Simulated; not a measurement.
# Counting the atoms in a cell of LaAu

LaAu, orthorhombic, space group Cmcm (No. 63), a = 3.907 Å, b = 11.270 Å and c = 4.702 Å. The picture shows the structure after relaxing cell and atoms with LDA.

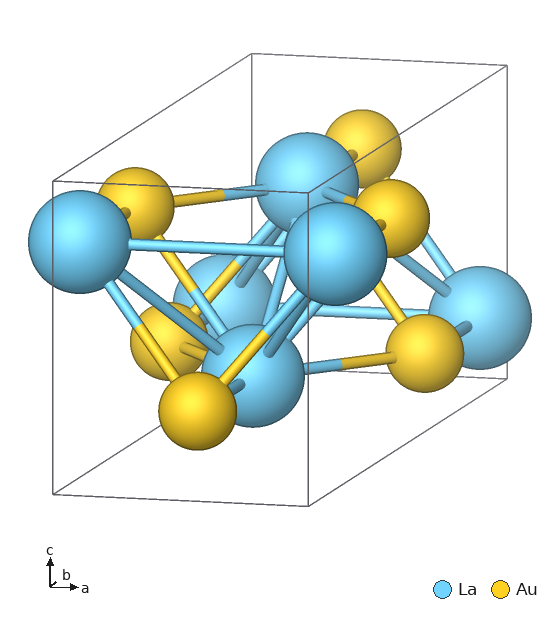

An atom on a face belongs half to this cell, one on an edge a quarter and one at a corner an eighth, since the neighbouring cells share it. That gives:

```
element      place  drawn  share of each  atoms
     La  on a face      4            1/2      2
     La     inside      2              1      2
     Au  on a face      4            1/2      2
     Au     inside      2              1      2
```

So the cell holds 4 La and 4 Au, which is four formula units of LaAu.

Its volume is 207.02 Å³ and the atoms in it weigh 1343.49 u, so the density is 1343.49 × 1.6605 / 207.02 = 10.78 g/cm³.

The run says nothing on whether this crystal structure is the stable one.

The run (cell relaxation, LDA, LaAu, 4 atoms, k-mesh 10×10×8, cutoff 420 eV) took 6 min on 1 thread of Arm Neoverse N1, shared host.
